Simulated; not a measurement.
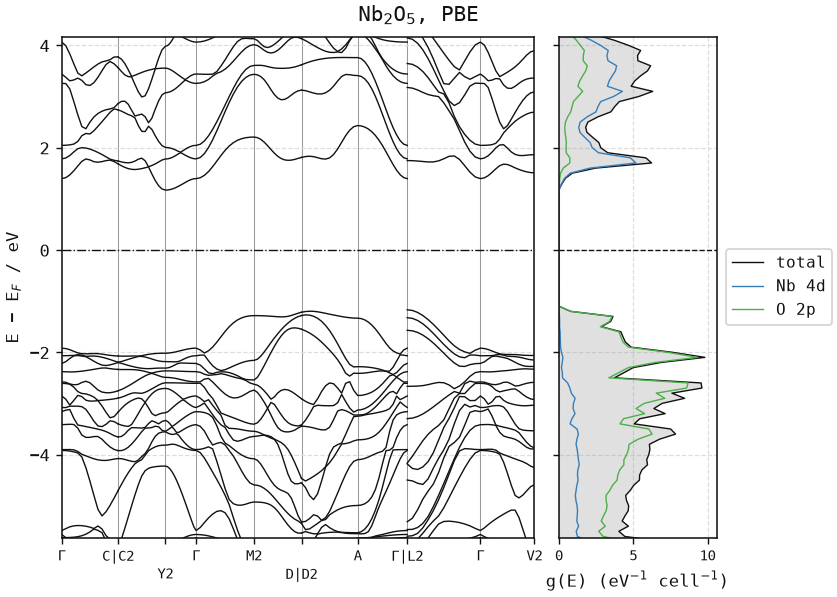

Band structure and density of states. Energies are counted from the Fermi level. The partial curves are projected on Löwdin-orthogonalised atomic shells.

System: Nb2O5, space group C2/m, 7 atoms in the cell.

```cif
data_structure
_symmetry_space_group_name_H-M 'C2/m'
_symmetry_Int_Tables_number 12
_cell_length_a 12.9771
_cell_length_b 3.8443
_cell_length_c 4.0258
_cell_angle_alpha 90.000
_cell_angle_beta 90.643
_cell_angle_gamma 90.000
_cell_volume 200.82
loop_
_atom_site_label
_atom_site_type_symbol
_atom_site_symmetry_multiplicity
_atom_site_Wyckoff_symbol
_atom_site_fract_x
_atom_site_fract_y
_atom_site_fract_z
_atom_site_occupancy
Nb1 Nb 4 i 0.35386 0.50000 0.93282 1
O1 O 4 i 0.35232 0.50000 0.49096 1
O2 O 2 a 0.00000 0.00000 0.00000 1
O3 O 4 i 0.18466 0.50000 0.00372 1
```

Method: DFT PBE, scalar-relativistic, plane waves, PAW, no spin polarisation, 8×8×8 k mesh, 420 eV cutoff, Gaussian smearing of 0.02 eV.

Is there a gap? Give its size, its kind and where the band edges lie.

Answer. The bands leave a gap. The gap along this path is 2.34 eV and indirect, from the valence-band top at L2 to the conduction-band bottom at Y2; the smallest direct gap is 2.92 eV, at L2.

Which states form the band edges?

Answer. By projected weight, the top eV of the valence band is O 2p almost alone; the bottom eV of the conduction band is Nb 4d (85 %) and O 2p (15 %). The gap is of charge-transfer type, from anion p to metal d states.

How much do the top valence band and the lowest conduction band disperse along the path?

Answer. The top valence band spans 0.9 eV and the lowest conduction band 1.3 eV.

Timing: the PBE single point behind this (7 atoms in its input) took 3.4 min (wall time) on one thread of Intel Xeon Platinum 8488C (Sapphire Rapids), with a peak memory of 1.3 GiB. Command: `dft run input.yaml --threads 1 --pin off --max-ram 2560MiB --backend cpu --events-out ev --progress --plain --runs-dir out`. The host was shared, and the program was a development build.
